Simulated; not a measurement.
# How MgS expands on heating

Niningerite (MgS, space group Fm3̄m, No. 225); a = 5.182 Å. Computed with PBEsol phonons in the quasi-harmonic approximation.

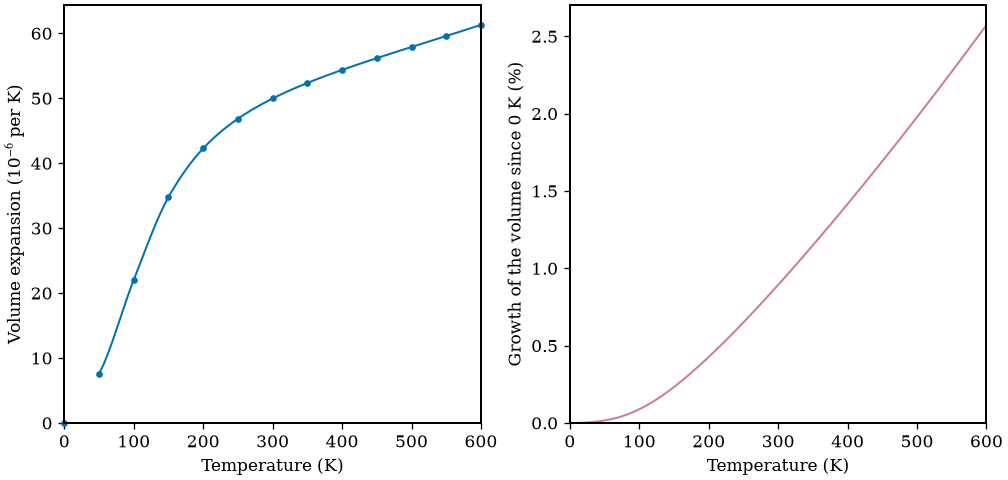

At 300 K the volume grows by 50.0 × 10⁻⁶ per kelvin, which is 16.7 × 10⁻⁶ for a length. From 0 to 600 K the volume grows by 2.57 % in all. The quasi-harmonic approximation behind this lets the phonons depend on the volume and on nothing else, which fails near melting.

Measured cost of this study's runs, whether or not they are used above (unnamed code, PBEsol, MgS, 2 atoms), all on 4 threads of Arm Neoverse V1, shared host:

| run | k-mesh | cutoff | q-mesh | runs | wall time |
| --- | --- | --- | --- | --- | --- |
| SCF | 6×6×6 | 420 eV | – | 1 | 0.37 s |
| cell relaxation | 8×8×8 | 420 eV | – | 2 | 0.82 to 1.4 s each |
| DFPT phonons and thermal expansion | 8×8×8 | 487.2 eV | 4×4×4 | 1 | 6.7 min |
